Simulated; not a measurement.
# Optical response of a layer of WI2O2

Aim: how much light one layer of WI2O2 absorbs, and at which energies.

Program: an electronic-structure code. Level of theory: DFT, PBE, plane-wave PAW, default files, scalar-relativistic, independent-particle optical response without local fields. Results are calculated unless marked as measured.

### Step 1. Starting point

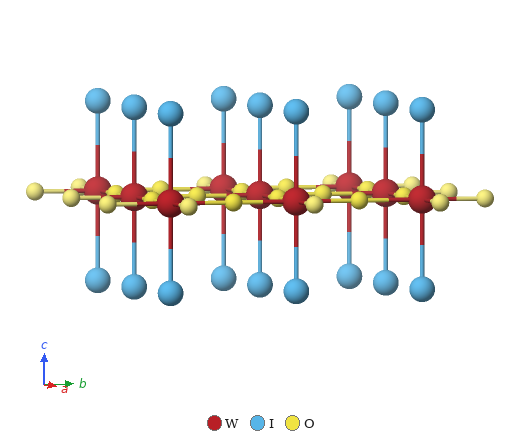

The cell as given, from the side, with the c axis up (tungsten red, iodine blue, oxygen yellow). 2×2×1 cells are drawn. Some periodic images of atoms are drawn too.

The cell holds 5 atoms: 1 W, 2 I and 2 O. Its edges and angles: a = 3.748 Å, b = 3.905 Å, c = 34.490 Å, α = 90.0°, β = 90.0°, γ = 90.0°. It derives from WI2O2. One layer cut from layered WI2O2. Vacuum lies along c. The height across the vacuum is the one that the program set for its solve, not the one typed.

Structure file:

```cif
data_structure
_symmetry_space_group_name_H-M 'P 1'
_symmetry_Int_Tables_number 1
_cell_length_a 3.7484
_cell_length_b 3.9049
_cell_length_c 34.4900
_cell_angle_alpha 90.000
_cell_angle_beta 90.000
_cell_angle_gamma 90.000
_cell_volume 504.83
loop_
_atom_site_label
_atom_site_type_symbol
_atom_site_fract_x
_atom_site_fract_y
_atom_site_fract_z
_atom_site_occupancy
W1 W 0.00000 0.00000 0.30944 1
I2 I 0.00000 0.00000 0.38692 1
I3 I 0.00000 0.00000 0.23195 1
O4 O 0.50000 0.00000 0.30944 1
O5 O 0.00000 0.50000 0.30944 1
```

### Step 2. Relaxation

Spectra hang on bond lengths, so the cell is first brought to its minimum.

This step: DFT, PBE, plane-wave PAW, default files, scalar-relativistic, relaxation.

input.yaml reads:

```yaml
crystal:
  lattice:
    - [3.7484, 0.0, 0.0]
    - [0.0, 3.9049, 0.0]
    - [0.0, 0.0, 21.34500075]
  atoms:
    - { symbol: W, position: [0.0, 0.0, 0.5] }
    - { symbol: I, position: [0.0, 0.0, 0.62520498] }
    - { symbol: I, position: [0.0, 0.0, 0.37479502] }
    - { symbol: O, position: [0.5, 0.0, 0.5] }
    - { symbol: O, position: [0.0, 0.5, 0.5] }
  periodic: [true, true, false]
kpoints:
  mp_grid: { grid: [7, 7, 1] }
scf:
  occupations: { method: fermi_dirac, width: 0.05 }
hamiltonian:
  xc: pbe
  pseudopotentials: { kind: paw }
output:
  forces: true
  stress: true
relax:
  f_tol: 0.02
  max_steps: 50
  cell: {}
```

The run is started by

```sh
> dft run input.yaml --threads 4 --pin off --max-ram 8192MiB --backend cpu --events-out ev --progress --plain --runs-dir out
```

Numbers of over 12 decimals in the logs are rounded to 6 here.

Output:

```text
Warning: crystal.periodic: the lattice vector that does not repeat stood 0.000° off the slab's normal, 21.345 Å along it as the deck builds it. The run solves the slab on a vector along the normal, 34.490 Å long, with every atom where it was (on the deck's vector they left 16.00 Å outside them, and the widest stretch free of ions among them is 2.67 Å). A fractional position that the run reports is one of the run's ce [...]
crystal.periodic: the lattice vector that does not repeat stood 0.000° off the slab's normal, 21.345 Å along it as the deck builds it. The run solves the slab on a vector along the normal, 34.490 Å long, with every atom where it was (on the deck's vector they left 16.00 Å outside them, and the widest stretch free of ions among them is 2.67 Å). A fractional position that the run reports is one of the run's cell, which [...]
Engine: dft, aarch64-unknown-linux-gnu
Pseudopotentials: kind: paw
Pseudopotential: W, paw, valence charge 14, recommended cutoff 420 eV (normal), W.paw
Pseudopotential: I, paw, valence charge 17, recommended cutoff 420 eV (normal), I.paw
Pseudopotential: O, paw, valence charge 6, recommended cutoff 420 eV (normal), O.paw
Functional definition: PBE
  parameter kappa = 0.804
  parameter beta = 0.066725
  exchange = pbe_x(kappa = kappa, mu = beta*pi^2/3)
  correlation = pbe_c(beta = beta)
Crystal: 5 atoms, lattice volume = 504.835 Å³
Basis set: ecut = 420 eV, 9839 PW (Γ), exchange–correlation on 54×54×480 points (8 copies of the dense FFT grid, shifted against one another)
Bands: 36, of which v1, the nominal top of the filled ones, is band 30 counted from 1 (29 counted from 0)
Symmetry: 8 space group operations
Space group: Pmmm (ITA 47), of the structure as read, at distance tolerance 8.0e-5 Å
k-points: 16 of 49
Non-local potential: W, projectors of the file, l = 0: 3, l = 1: 2, l = 2: 2, l = 3: 1
Non-local potential: I, projectors of the file, l = 0: 2, l = 1: 2, l = 2: 2, l = 3: 2
Non-local potential: O, projectors of the file, l = 0: 2, l = 1: 2, l = 2: 1
PAW form: soft (Blöchl's): semilocal exchange-correlation on the pseudo side does not see the compensation charge
PAW one-centre angular grid: W, 590 points (default); XC on 64 Gauss nodes
PAW one-centre angular grid: I, 590 points (default); XC on 64 Gauss nodes
PAW one-centre angular grid: O, 110 points (default); XC on 64 Gauss nodes
Initial density: superposition of atomic densities (neutral atoms: chi_scale 0, normalization atom), corrected by the library's trained network
Initial wavefunctions: pseudopotential atomic-orbital guess
Functional: x = pbe(κ = 0.804, μ = 0.219515), c = pbe(β = 0.066725)
SCF iter   1: F=—  HF=-26546.750659 eV  |F-HF|=—  |Δ(HF+E_count)|=         —  Δρ=2.81e-3  dr2=2.52e-1  ethr=1.77e-3  ⟨swp⟩=13.4  Hψ=3596  notcnv=0  defer=2
preconditioner: auto → LDOS  [insulator: Δε(μ)=0.519 eV  Ē_g=8.120 eV  σ=0.050 eV  W_gap=0.61  n_scr=64 (ndim 8)  ℏωp=8.7 eV  f_vac=0.739  D(μ)=0.56/eV (n_scr^D=4)  ε∞_Penn≈2.2  β→1.0]
SCF iter   2: F=—  HF=-26547.165344 eV  |F-HF|=—  |Δ(HF+E_count)|=   4.15e-1  Δρ=1.26e-2  dr2=4.93e0  ethr=4.19e-4  ⟨swp⟩=5.8  Hψ=1552  notcnv=0  defer=16  recentre
SCF iter   3: F=—  HF=-26546.728318 eV  |F-HF|=—  |Δ(HF+E_count)|=   4.37e-1  Δρ=1.55e-3  dr2=5.14e-2  ethr=4.19e-4  ⟨swp⟩=6.6  Hψ=1740  notcnv=0  defer=8
SCF iter   4: F=—  HF=-26546.721898 eV  |F-HF|=—  |Δ(HF+E_count)|=   6.42e-3  Δρ=4.32e-4  dr2=3.12e-3  ethr=8.57e-5  ⟨swp⟩=2.7  Hψ=870  notcnv=0  defer=15
SCF iter   5: F=—  HF=-26546.721369 eV  |F-HF|=—  |Δ(HF+E_count)|=   5.29e-4  Δρ=2.05e-4  dr2=3.02e-4  ethr=5.19e-6  ⟨swp⟩=4.0  Hψ=1364  notcnv=0  defer=15
SCF iter   6: F=—  HF=-26546.721323 eV  |F-HF|=—  |Δ(HF+E_count)|=   4.57e-5  Δρ=7.79e-5  dr2=3.02e-5  ethr=5.04e-7  ⟨swp⟩=2.9  Hψ=966  notcnv=0  defer=15
SCF iter   7: F=—  HF=-26546.720441 eV  |F-HF|=—  |Δ(HF+E_count)|=   8.82e-4  Δρ=2.79e-5  dr2=2.29e-6  ethr=5.04e-8  ⟨swp⟩=2.8  Hψ=916  notcnv=0  defer=15
SCF iter   8: F=—  HF=-26546.720444 eV  |F-HF|=—  |Δ(HF+E_count)|=   2.86e-6  Δρ=2.05e-5  dr2=2.45e-6  ethr=3.82e-9  ⟨swp⟩=3.0  Hψ=989  notcnv=0  defer=15
SCF iter   9: F=—  HF=-26546.720444 eV  |F-HF|=—  |Δ(HF+E_count)|=   1.35e-7  Δρ=4.69e-6  dr2=5.14e-7  ethr=3.82e-9  ⟨swp⟩=2.1  Hψ=784  notcnv=0  defer=15
SCF iter  10: F=-26546.720444 eV  HF=-26546.720444 eV  |F-HF|=1.28e-8  |Δ(HF+E_count)|=   2.63e-8  Δρ=6.38e-7  dr2=7.95e-10  ethr=1.67e-10  ⟨swp⟩=5.6  Hψ=2761  notcnv=0
SCF 1 converged in 10 iterations: F = -26546.720444 eV  dr2 = 7.95e-10
  greatest PAW one-centre occupation: 1.000 electrons in one spin orbital (limit 2), on the W atom at site 0 (counted from 0), in its partial waves of l = 0
relax step   1: F+E_penalty+E_count = -26546.72044403 eV  Δ(F+E_penalty+E_count) = +0.000e0 eV  max|allowed force component| = 4.939e-1 eV/Å  Δτ_max = 0.0000 Å  P = +0.279 N/m  Ω = 504.835 Å³  fix = [c, alpha, beta]  reactions: c +0.000 N/m  (10 SCF iters, dr2 threshold 1.00e-7 eV, accepted)
Crystal: 5 atoms, lattice volume = 504.137 Å³
Initial density: handed on by an earlier stage of this run
Initial wavefunctions: those handed on with the density
iter 1 solved again at ethr=1.86e-4 eV; its pass at ethr=3.10e-3 eV (dr2=1.11e-1 eV) is discarded
SCF iter   1: F=—  HF=-26546.820662 eV  |F-HF|=—  |Δ(HF+E_count)|=         —  Δρ=3.06e-3  dr2=1.10e-1  ethr=1.86e-4  ⟨swp⟩=3.2  Hψ=4025  notcnv=0
preconditioner: auto → LDOS  [insulator: Δε(μ)=0.310 eV  Ē_g=8.019 eV  σ=0.050 eV  W_gap=0.70  n_scr=64 (ndim 8)  ℏωp=8.8 eV  f_vac=0.732  D(μ)=0.66/eV (n_scr^D=4)  ε∞_Penn≈2.2  β→1.0]
SCF iter   2: F=—  HF=-26546.959786 eV  |F-HF|=—  |Δ(HF+E_count)|=   1.39e-1  Δρ=8.44e-3  dr2=1.96e0  ethr=1.84e-4  ⟨swp⟩=6.8  Hψ=1987  notcnv=0  defer=4  recentre
SCF iter   3: F=—  HF=-26546.811834 eV  |F-HF|=—  |Δ(HF+E_count)|=   1.48e-1  Δρ=1.76e-3  dr2=3.85e-2  ethr=1.84e-4  ⟨swp⟩=6.0  Hψ=1873  notcnv=0  defer=9
SCF iter   4: F=—  HF=-26546.808356 eV  |F-HF|=—  |Δ(HF+E_count)|=   3.48e-3  Δρ=6.28e-4  dr2=1.99e-3  ethr=6.42e-5  ⟨swp⟩=2.1  Hψ=678  notcnv=0  defer=9
SCF iter   5: F=—  HF=-26546.807940 eV  |F-HF|=—  |Δ(HF+E_count)|=   4.15e-4  Δρ=1.72e-4  dr2=1.50e-4  ethr=3.32e-6  ⟨swp⟩=2.9  Hψ=992  notcnv=0  defer=9
SCF iter   6: F=—  HF=-26546.807039 eV  |F-HF|=—  |Δ(HF+E_count)|=   9.02e-4  Δρ=5.21e-5  dr2=9.93e-6  ethr=2.50e-7  ⟨swp⟩=3.5  Hψ=1251  notcnv=0  defer=9
SCF iter   7: F=-26546.807040 eV  HF=-26546.807040 eV  |F-HF|=3.34e-7  |Δ(HF+E_count)|=   1.08e-6  Δρ=1.21e-5  dr2=3.83e-7  ethr=8.33e-10  ⟨swp⟩=5.7  Hψ=3230  notcnv=0
SCF 2 converged in 7 iterations: F = -26546.807040 eV  dr2 = 3.83e-7
relax step   2: F+E_penalty+E_count = -26546.80704015 eV  Δ(F+E_penalty+E_count) = -8.660e-2 eV  max|allowed force component| = 3.834e-1 eV/Å  Δτ_max = 0.0914 Å  P = -0.270 N/m  Ω = 504.137 Å³  energy of the carried Pulay correction = +2.188e-4 eV  fix = [c, alpha, beta]  reactions: c +0.000 N/m  (7 SCF iters, dr2 threshold 5.00e-7 eV, accepted)
Crystal: 5 atoms, lattice volume = 503.493 Å³
Basis set: ecut = 420 eV, 9811 PW (Γ), exchange–correlation on 54×54×480 points (8 copies of the dense FFT grid, shifted against one another)
iter 1 solved again at ethr=2.57e-5 eV; its pass at ethr=3.10e-3 eV (dr2=1.54e-2 eV) is discarded
SCF iter   1: F=—  HF=-26546.831781 eV  |F-HF|=—  |Δ(HF+E_count)|=         —  Δρ=1.17e-3  dr2=1.66e-2  ethr=2.57e-5  ⟨swp⟩=2.7  Hψ=3545  notcnv=0
preconditioner: auto → LDOS  [insulator: Δε(μ)=0.221 eV  Ē_g=8.063 eV  σ=0.050 eV  W_gap=0.72  n_scr=64 (ndim 8)  ℏωp=8.8 eV  f_vac=0.735  D(μ)=0.83/eV (n_scr^D=4)  ε∞_Penn≈2.2  β→1.0]
SCF iter   2: F=—  HF=-26546.846068 eV  |F-HF|=—  |Δ(HF+E_count)|=   1.43e-2  Δρ=2.40e-3  dr2=1.40e-1  ethr=2.57e-5  ⟨swp⟩=3.6  Hψ=1416  notcnv=0  recentre
SCF iter   3: F=—  HF=-26546.830240 eV  |F-HF|=—  |Δ(HF+E_count)|=   1.58e-2  Δρ=5.25e-4  dr2=2.83e-3  ethr=2.57e-5  ⟨swp⟩=3.8  Hψ=1504  notcnv=0  defer=11
SCF iter   4: F=—  HF=-26546.829981 eV  |F-HF|=—  |Δ(HF+E_count)|=   2.59e-4  Δρ=2.75e-4  dr2=3.72e-4  ethr=4.71e-6  ⟨swp⟩=2.5  Hψ=842  notcnv=0  defer=12
SCF iter   5: F=—  HF=-26546.829017 eV  |F-HF|=—  |Δ(HF+E_count)|=   9.64e-4  Δρ=3.83e-5  dr2=3.50e-6  ethr=6.20e-7  ⟨swp⟩=2.8  Hψ=930  notcnv=0  defer=12
SCF iter   6: F=—  HF=-26546.829019 eV  |F-HF|=—  |Δ(HF+E_count)|=   2.13e-6  Δρ=1.42e-5  dr2=1.19e-6  ethr=8.33e-10  ⟨swp⟩=8.4  Hψ=3001  notcnv=0
SCF iter   7: F=-26546.829019 eV  HF=-26546.829019 eV  |F-HF|=3.53e-7  |Δ(HF+E_count)|=   1.77e-7  Δρ=1.01e-5  dr2=4.69e-7  ethr=8.33e-10  ⟨swp⟩=6.0  Hψ=2218  notcnv=0
SCF 3 converged in 7 iterations: F = -26546.829019 eV  dr2 = 4.69e-7
relax step   3: F+E_penalty+E_count = -26546.82901885 eV  Δ(F+E_penalty+E_count) = -2.198e-2 eV  max|allowed force component| = 5.006e-2 eV/Å  Δτ_max = 0.0388 Å  P = +0.033 N/m  Ω = 503.493 Å³  energy of the carried Pulay correction = +4.211e-4 eV  fix = [c, alpha, beta]  reactions: c +0.000 N/m  (7 SCF iters, dr2 threshold 5.00e-7 eV, accepted)
[...]
relax step   4: F+E_penalty+E_count = -26546.82925802 eV  Δ(F+E_penalty+E_count) = -2.392e-4 eV  max|allowed force component| = 4.984e-4 eV/Å  Δτ_max = 0.0053 Å  P = +0.002 N/m  Ω = 503.676 Å³  energy of the carried Pulay correction = +3.635e-4 eV  fix = [c, alpha, beta]  reactions: c +0.000 N/m  (5 SCF iters, dr2 threshold 1.57e-7 eV, accepted)
[...]
relax step   5: F+E_penalty+E_count = -26546.82967314 eV  Δ(F+E_penalty+E_count) = -4.151e-4 eV  max|allowed force component| = 5.754e-4 eV/Å  Δτ_max = 0.0000 Å  P = +0.007 N/m  Ω = 503.676 Å³  fix = [c, alpha, beta]  reactions: c +0.000 N/m  stress off target by 5.36e-2 N/m on what of the cell is left free  SCF on the basis re-selected at this cell (its energy is not comparable with the rows above)  (9 SCF iters)
[...]
relax step   6: F+E_penalty+E_count = -26546.82967369 eV  Δ(F+E_penalty+E_count) = -5.529e-7 eV  max|allowed force component| = 8.560e-6 eV/Å  Δτ_max = 0.0001 Å  P = -0.000 N/m  Ω = 503.703 Å³  energy of the carried Pulay correction = -8.351e-6 eV  fix = [c, alpha, beta]  reactions: c +0.000 N/m  (6 SCF iters, dr2 threshold 3.05e-9 eV, accepted)
iter 1 solved again at ethr=1.01e-6 eV; its pass at ethr=3.10e-3 eV (dr2=6.09e-4 eV) is discarded
SCF iter   1: F=—  HF=-26546.830579 eV  |F-HF|=—  |Δ(HF+E_count)|=         —  Δρ=8.31e-6  dr2=1.63e-7  ethr=1.01e-6  ⟨swp⟩=5.3  Hψ=5506  notcnv=0
eigensolver tolerance schedule: the retry pair's looser diagonalisation over-reported the residual by 3742.63 of it (diagonalisation noise at an unbounded share of the residual, at the tolerance the schedule requests for it); recorded, not acted on — ethr = c·dr2/N_el stays at c = 1.0e-1
SCF iter   2: F=—  HF=-26546.829688 eV  |F-HF|=—  |Δ(HF+E_count)|=   8.92e-4  Δρ=1.82e-5  dr2=1.53e-6  ethr=2.71e-10  ⟨swp⟩=5.8  Hψ=2017  notcnv=0
SCF iter   3: F=—  HF=-26546.829687 eV  |F-HF|=—  |Δ(HF+E_count)|=   2.72e-7  Δρ=5.44e-6  dr2=4.70e-8  ethr=2.71e-10  ⟨swp⟩=2.9  Hψ=986  notcnv=0
SCF iter   4: F=—  HF=-26546.829687 eV  |F-HF|=—  |Δ(HF+E_count)|=   9.29e-9  Δρ=3.80e-6  dr2=3.48e-8  ethr=7.84e-11  ⟨swp⟩=2.1  Hψ=827  notcnv=0
SCF iter   5: F=—  HF=-26546.829687 eV  |F-HF|=—  |Δ(HF+E_count)|=  1.75e-10  Δρ=3.07e-6  dr2=2.10e-8  ethr=5.81e-11  ⟨swp⟩=1.7  Hψ=685  notcnv=0
SCF iter   6: F=—  HF=-26546.829687 eV  |F-HF|=—  |Δ(HF+E_count)|=  5.53e-10  Δρ=1.82e-6  dr2=7.46e-9  ethr=3.51e-11  ⟨swp⟩=1.8  Hψ=688  notcnv=0
SCF iter   7: F=—  HF=-26546.829687 eV  |F-HF|=—  |Δ(HF+E_count)|=  2.33e-10  Δρ=8.06e-7  dr2=1.52e-9  ethr=1.24e-11  ⟨swp⟩=2.5  Hψ=808  notcnv=0
SCF iter   8: F=—  HF=-26546.829687 eV  |F-HF|=—  |Δ(HF+E_count)|=  3.64e-11  Δρ=1.50e-7  dr2=3.57e-11  ethr=2.53e-12  ⟨swp⟩=2.6  Hψ=919  notcnv=0
SCF iter   9: F=-26546.829687 eV  HF=-26546.829687 eV  |F-HF|=1.93e-10  |Δ(HF+E_count)|=  1.89e-10  Δρ=5.47e-8  dr2=8.74e-12  ethr=1.00e-12  ⟨swp⟩=9.6  Hψ=3510  notcnv=0
SCF 7 converged in 9 iterations: F = -26546.829687 eV  dr2 = 8.74e-12
relax step   7: F+E_penalty+E_count = -26546.82968725 eV  Δ(F+E_penalty+E_count) = -1.356e-5 eV  max|allowed force component| = 7.987e-7 eV/Å  Δτ_max = 0.0000 Å  P = -0.000 N/m  Ω = 503.703 Å³  fix = [c, alpha, beta]  reactions: c +0.000 N/m  stress off target by 1.77e-3 N/m on what of the cell is left free  SCF on the basis re-selected at this cell (its energy is not comparable with the rows above)  (9 SCF iters)
basis re-selected at this cell: Δ(F+E_penalty+E_count) = -1.356e-5 eV, ΔP = +0.000 N/m vs the last step (what re-selecting the basis moved, of the pressure what is left beyond the Pulay correction that the steps carried, after the strain that the cell walked since its last selection, with what the two solves' SCF thresholds leave and, on support functions, any second-order correction that the steps lacked; it is no m [...]
SCF converged after 9 iterations
Free energy (F): -26546.829687 eV
Harris-Foulkes:  -26546.829687 eV  (|F-HF|=1.93e-10)
Internal energy: -26546.823481 eV  (E = F + TS)
E sigma→0 (E₀):  -26546.826584 eV
Entropy (-TS):   -0.006207 eV (-1.241 meV/atom)
Fermi energy:    -5.220227 eV
--- Per-component energies (eV) ---
  E_band       = -1806.012220
  E_kinetic    = 1170.468977
  E_local      = -144613.693974  (includes V_loc(G=0)·N_el)
  E_nonlocal   = -87.855019
  E_hartree    = 71714.993273
  E_xc         = -666.456873
  E_vxc        = -678.484284  (∫ρ·V_xc dr)
  E_paw        = -18509.126703  (= ΣΔE_a)
  E_vpaw       = -1026.439241  (= ΣTr[D̂ρ^β])
  E_aug_tail   = 0.004892  (compensation charges beyond the density's cutoff)
  E_ewald      = 64444.841947
  E_smearing   = -0.006207  (= −TS)
  E_closure    = 0.000000  (closes the sum)
  Σ components = -26546.829687   (vs F -26546.829687, Δ=0.00e0)
--- Forces (eV/Å), atoms counted from 1 ---
  atom   1  W      0.00000000    -0.00000000     0.00000000
  atom   2  I     -0.00000000     0.00000000    -0.00000080
  atom   3  I      0.00000000    -0.00000000     0.00000080
  atom   4  O      0.00000000     0.00000000     0.00000000
  atom   5  O     -0.00000000    -0.00000000     0.00000000
  max |Σ_I F_I| component: 3.16e-29 eV/Å
--- 2D stress c σ (N/m, compression-positive) ---
        0.001653       0.000000       0.000000
        0.000000      -0.001767       0.000000
        0.000000       0.000000       0.000000
  P = ½ c Tr σ = -0.0001 N/m
--- Relaxed structure (5 steps of the walk, 5 accepted, 2 SCFs on fresh bases) ---
  F+E_penalty+E_count = -26546.82968725 eV   max|allowed force component| = 7.987e-7 eV/Å   (the final SCF, on the basis selected at the relaxed cell)
  cell:  # Å, volume = 503.7030 Å³
    - [3.821531, 0.0, 0.0]
    - [0.0, 3.821589, 0.0]
    - [0.0, 0.0, 34.490002]
  atoms:
    - { symbol: W, position: [0, 0.0, 0.309438] }
    - { symbol: I, position: [0, 0.0, 0.388292] }
    - { symbol: I, position: [0, 0.0, 0.230583] }
    - { symbol: O, position: [0.5, 0.0, 0.309438] }
    - { symbol: O, position: [0, 0.500000, 0.309438] }
```

Elapsed: 35 s, on 4 threads of Arm Neoverse V2, shared host; peak memory 0.96 GiB; 2.2 min of CPU time.

With the open boundary the program solves in a cell lengthened to 34.5 Å along the normal; volumes below are of that cell.

Step by step:

| step | energy less that of the first step (eV) | largest force component (eV/Å) | volume (Å³) |
| --- | --- | --- | --- |
| 1 | 0.0000 | 0.4939 | 504.83 |
| 2 | -0.0866 | 0.3834 | 504.14 |
| 3 | -0.1086 | 0.0501 | 503.49 |
| 4 | -0.1088 | 0.0005 | 503.68 |
| 5* | -0.1092 | 0.0006 | 503.68 |
| 6 | -0.1092 | 0.0000 | 503.70 |
| 7* | -0.1092 | 0.0000 | 503.70 |

Relaxation steps marked * repeat the geometry before them on a plane-wave basis chosen anew for their cell, so energy and pressure can jump there.

The run keeps the 8 symmetry operations that it works with, so distortions that break them were not tested.

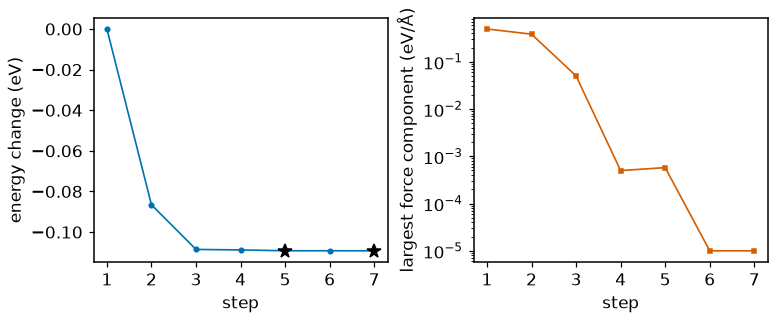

Energy and largest force along the relaxation. Stars mark steps on a basis chosen anew.

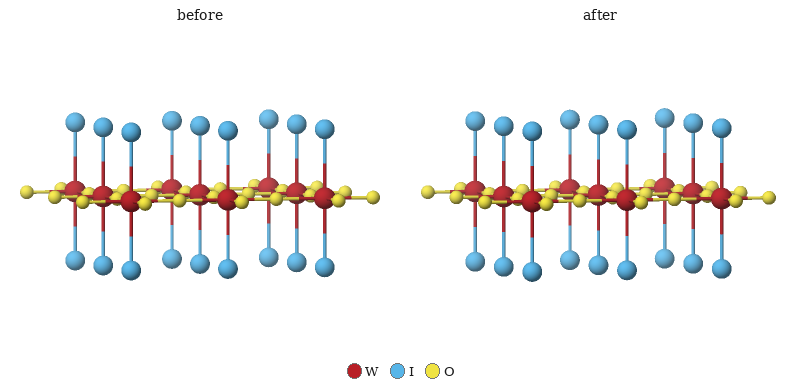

The structure before and after the relaxation, drawn at the same scale.

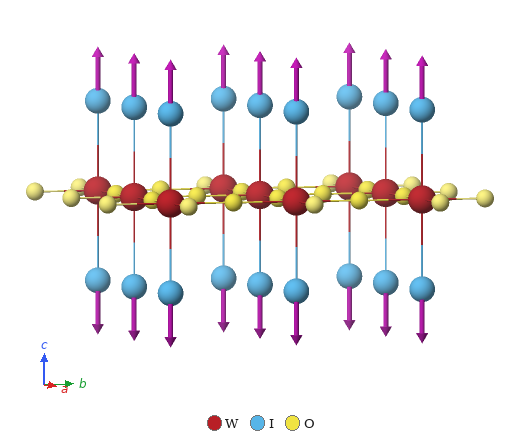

Displacements in the relaxation, exaggerated, measured against the changing cell; the longest in the cell stands for 0.05 Å. 2×2×1 cells are drawn. Some periodic images of atoms are drawn too.

| cell as run | before | after | change |
| --- | --- | --- | --- |
| a (Å) | 3.748 | 3.822 | +2.0 % |
| b (Å) | 3.905 | 3.822 | -2.1 % |

The atoms that moved most (Å, along periodic axes as changes of fractional coordinates times the final cell, across vacuum about the mean position):

| atom | dx | dy | dz | length |
| --- | --- | --- | --- | --- |
| I2 | 0.000 | 0.000 | 0.047 | 0.047 |
| I3 | 0.000 | 0.000 | -0.047 | 0.047 |

The relaxed structure:

```xyz
5
Lattice="3.8215 0.0000 0.0000 0.0000 3.8216 0.0000 0.0000 0.0000 34.4900" Properties=species:S:1:pos:R:3
W     0.0000    0.0000   10.6725
I     0.0000    0.0000   13.3922
I     0.0000    0.0000    7.9528
O     1.9108    0.0000   10.6725
O     0.0000    1.9108   10.6725
```

(Part 1 of 2 ends here.)

[Logs are printed without paths, hosts, clocks, repeated set-up lines and the standing remarks that a program may print on its own settings, such as how far it seeks lower states.]

[Hosts, paths, dates, database ids (printed as entryN), source tags and the programs' standing remarks are cut or masked in the printed files.]
